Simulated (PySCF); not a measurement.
**C3H8O (1-propanol): levels of theory compared**

Wanted: a comparison of 6 runs (HF/STO-3G, HF/3-21G, B3LYP/6-31G*, B2PLYP/cc-pVDZ, wB97M-V/cc-pVDZ, SCS-MP2/cc-pVDZ) of C3H8O (1-propanol). 

Program for the calculation: PySCF 2.14.0.

1 further run of the same task is left out (set aside as unsound or not needed).

**Experimental background.**

The rotational constants of the Aa conformer, in which both the CCCO chain and the hydroxyl group are anti, are $A = 26401.4765 \pm 0.0025$ MHz, $B = 3802.15318 \pm 0.00036$ MHz and $C = 3549.45833 \pm 0.00049$ MHz in the ground state, from a fit of rotational spectra with Watson's A-reduced Hamiltonian in representation I$^r$ [1]. They include zero-point vibrational averaging, which typically puts such constants below those of the equilibrium structure by roughly 1 %, far more than the fitted uncertainties.

The dipole moment of the same conformer was measured through the Stark effect in a supersonic expansion, with a cavity Fourier transform microwave spectrometer; the components are $|\mu_a| = 0.3589 \pm 0.0007$ D and $|\mu_b| = 1.2820 \pm 0.0013$ D, with $\mu_c$ zero, and the total is $1.3312 \pm 0.0013$ D [1]. For the Ga conformer, with a gauche chain, a total of $1.4145 \pm 0.0017$ D is quoted from earlier Stark work [1]. The difference of 0.083 D is one between conformers, so each total needs a calculation at its own geometry.

Sources

[1] "Electric Dipole Moments from Stark Effect in Supersonic Expansion: n-Propanol, n-Butanol, and n-Butyl Cyanide" (2023, doi:10.3390/molecules28041692)

The runs below aren't set against these values.

## Step 1: Starting point

The species is C3H8O (12 atoms), meant as a singlet with charge 0. As SMILES, `CCCO`. The shape is that of a PBE0-D4/def2-TZVP optimisation. This is one conformer, not always the lowest.

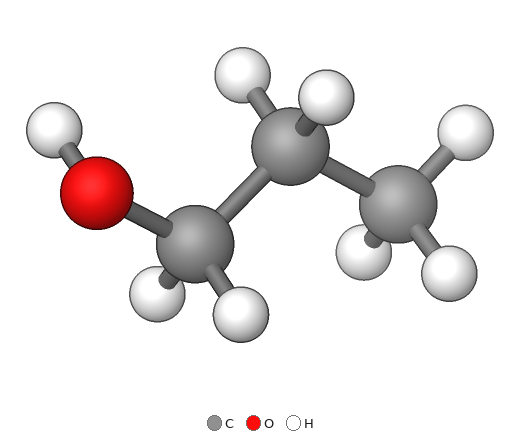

The structure, seen from a chosen angle (carbon grey, oxygen red, hydrogen white).

## Step 2: The energy at HF/STO-3G (run 1)

Contents of calc.py:

```python
# CCCO
from pyscf import gto, scf

mol = gto.Mole()
mol.atom = '''
C   -0.969100   1.139200  -0.250500
C   -0.161900   0.113800   0.526800
C    0.802100  -0.651000  -0.358500
O    1.602700  -1.571400   0.351900
H   -1.556100   0.666100  -1.042600
H   -1.662800   1.676100   0.399200
H   -0.316500   1.879500  -0.721400
H   -0.839700  -0.597900   1.015100
H    0.408200   0.599300   1.325000
H    0.247500  -1.152600  -1.166000
H    1.500700   0.042600  -0.835000
H    1.022000  -2.198800   0.790000
'''
mol.max_memory = 1860
mol.basis = 'sto-3g'
mol.verbose = 3
mol.charge = 0
mol.build()

calc0 = scf.RHF(mol)
calc0.conv_tol = 1e-10
calc0.kernel()
if not calc0.converged:
    calc0 = calc0.newton().run(calc0.mo_coeff, calc0.mo_occ)

energy = calc0.e_tot
print('E = %.10f Eh' % energy)
```

On the command line:

```console
$ OMP_NUM_THREADS=1 python calc.py
```

The log of the run:

```text
converged SCF energy = -190.709677595801
E = -190.7096775958 Eh
```

Run time: 0.98 s. Hardware: 1 thread of Intel Xeon at 2.70GHz, shared host; peak memory 0.1 GiB.

## Step 3: The energy at HF/3-21G (run 2)

Contents of job.py:

```python
from pyscf import gto

system = gto.M(
    atom='''
C     -0.969100     1.139200    -0.250500
C     -0.161900     0.113800     0.526800
C      0.802100    -0.651000    -0.358500
O      1.602700    -1.571400     0.351900
H     -1.556100     0.666100    -1.042600
H     -1.662800     1.676100     0.399200
H     -0.316500     1.879500    -0.721400
H     -0.839700    -0.597900     1.015100
H      0.408200     0.599300     1.325000
H      0.247500    -1.152600    -1.166000
H      1.500700     0.042600    -0.835000
H      1.022000    -2.198800     0.790000
''',
    verbose=3,
    max_memory=1860,
    basis='3-21g',
    spin=0,
    charge=0,
)

hf = system.RHF()
hf.conv_tol = 1e-10
hf.kernel()
if not hf.converged:
    hf = hf.newton().run(hf.mo_coeff, hf.mo_occ)

etot = hf.e_tot
print('Final energy', etot)
```

On the command line:

```console
$ OMP_NUM_THREADS=1 python job.py
```

The log of the run:

```text
converged SCF energy = -192.041201757358
Final energy -192.04120175735827
```

It took 1.1 s on 1 thread of Intel Xeon at 2.70GHz, shared host; peak memory 0.12 GiB.

Run 3 isn't shown in full; the table further down has it.

## Step 4: The energy at B2PLYP/cc-pVDZ (run 4)

Contents of calc.py:

```python
from pyscf import gto, dft, mp

system = gto.M(
    atom='''
C     -1.831334     2.152776    -0.473376
C     -0.305947     0.215051     0.995508
C      1.515749    -1.230212    -0.677467
O      3.028664    -2.969516     0.664995
H     -2.940603     1.258747    -1.970228
H     -3.142237     3.167370     0.754379
H     -0.598098     3.551740    -1.363248
H     -1.586803    -1.129867     1.918261
H      0.771386     1.132513     2.503887
H      0.467707    -2.178098    -2.203421
H      2.835912     0.080502    -1.577921
H      1.931300    -4.155130     1.492884
''',
    max_memory=1860,
    unit='bohr',
    verbose=3,
    basis='cc-pvdz',
    spin=0,
)

mf = dft.RKS(system)
mf.xc = '0.53*HF + 0.47*B88, 0.73*LYP'
mf.conv_tol = 1e-10
mf.grids.level = 5
mf.kernel()
if not mf.converged:
    mf = mf.newton().run(mf.mo_coeff, mf.mo_occ)

pt = mp.MP2(mf, frozen=4).run()
e_final = mf.e_tot + 0.27 * pt.e_corr
print('PT2 part  %.8f' % (0.27 * pt.e_corr))
print('Final energy', e_final)
```

On the command line:

```console
$ OMP_NUM_THREADS=1 python calc.py
```

The log of the run:

```text
converged SCF energy = -193.939388385737
E(RMP2) = -194.694036138899  E_corr = -0.754647753161199
E(SCS-RMP2) = -194.689903247047  E_corr = -0.750514861309779
PT2 part  -0.20375489
Final energy -194.14314327909096
```

Run time: 29 s. Hardware: 1 thread of Intel Xeon at 2.70GHz, shared host; peak memory 0.48 GiB.

Run 5 isn't shown in full; the table further down has it.

## Step 5: A single-point energy at SCS-MP2/cc-pVDZ (run 6)

Contents of input.py:

```python
from pyscf import gto, mp

mol = gto.Mole()
mol.atom = [
    ('C', (-0.969100, 1.139200, -0.250500)),
    ('C', (-0.161900, 0.113800, 0.526800)),
    ('C', (0.802100, -0.651000, -0.358500)),
    ('O', (1.602700, -1.571400, 0.351900)),
    ('H', (-1.556100, 0.666100, -1.042600)),
    ('H', (-1.662800, 1.676100, 0.399200)),
    ('H', (-0.316500, 1.879500, -0.721400)),
    ('H', (-0.839700, -0.597900, 1.015100)),
    ('H', (0.408200, 0.599300, 1.325000)),
    ('H', (0.247500, -1.152600, -1.166000)),
    ('H', (1.500700, 0.042600, -0.835000)),
    ('H', (1.022000, -2.198800, 0.790000)),
]
mol.max_memory = 1860
mol.basis = 'cc-pvdz'
mol.verbose = 4
mol.build()

hf = mol.RHF()
hf.conv_tol = 1e-10
hf.kernel()
if not hf.converged:
    hf = hf.newton().run(hf.mo_coeff, hf.mo_occ)

pt = mp.MP2(hf, frozen=4).run()
etot = hf.e_tot + 1.2 * pt.e_corr_os + pt.e_corr_ss / 3
print('E = %.10f Eh' % etot)
```

On the command line:

```console
$ OMP_NUM_THREADS=1 python input.py
```

The log of the run:

```text
PySCF version 2.14.0

[... 66 lines left out ...]
converged SCF energy = -193.12984086475
[... 1 line left out ...]
******** <class 'pyscf.mp.mp2.RMP2'> ********
nocc = 13, nmo = 92
frozen orbitals 4
E(RMP2) = -193.753676367799  E_corr = -0.623835503048671
E(SCS-RMP2) = -193.751097975449  E_corr = -0.621257110698709
E_corr(same-spin) = -0.146937107261188
E_corr(oppo-spin) = -0.476898395787483
E = -193.7510979754 Eh
```

Run time: 2.9 s. Hardware: 1 thread of Intel Xeon at 2.70GHz, shared host; peak memory 0.24 GiB.

## Step 6: All runs side by side

```
run                               level  integration grid  frozen core orbitals  energy (Eh)  dipole moment (D) of the reference  HOMO energy (eV)  LUMO energy (eV)  wall time
  1                           HF/STO-3G                 –                     –  -190.709678                                1.52             -9.41             15.58     0.98 s
  2                            HF/3-21G                 –                     –  -192.041202                                2.08            -11.47              7.09      1.1 s
  3  B3LYP/6-31G* (spherical functions)                 5                     –  -194.344215                                1.68             -7.08              2.19       20 s
  4                      B2PLYP/cc-pVDZ                 5                     4  -194.143143                                1.64             -9.07              2.91       29 s
  5                     wB97M-V/cc-pVDZ                 5                     –  -194.251280                                1.56             -9.88              3.59    2.9 min
  6                     SCS-MP2/cc-pVDZ                 –                     4  -193.751098                                1.77            -11.70              4.91      2.9 s
```

## Step 7: Summary of results

| quantity | value |
| --- | --- |
| run 6: total energy | -193.75110 Eh |
| run 6: dipole moment (Hartree–Fock density) | 1.77 D |
| run 6: HOMO energy (Hartree–Fock orbitals) | -11.70 eV |
| run 6: LUMO energy (Hartree–Fock orbitals) | 4.91 eV |
| run 6: HOMO–LUMO gap (Hartree–Fock orbitals) | 16.61 eV |
| run 6: correlation energy (4 core orbitals frozen) | -621.3 mEh |

What this shows: Over runs 1, 2, 3, 4, 5 the dipole moment (its size) runs from 1.52 D (HF/STO-3G) to 2.08 D (HF/3-21G). Over runs 1, 2, 3, 4, 5 the HOMO–LUMO gap runs from 9.28 eV (B3LYP/6-31G*) to 24.99 eV (HF/STO-3G). The two ends differ in method and basis. Totals of different functionals can't be ranked against each other. In run 1 the basis is minimal, so the values are rough. All runs together took 3.9 min, the longest 2.9 min.
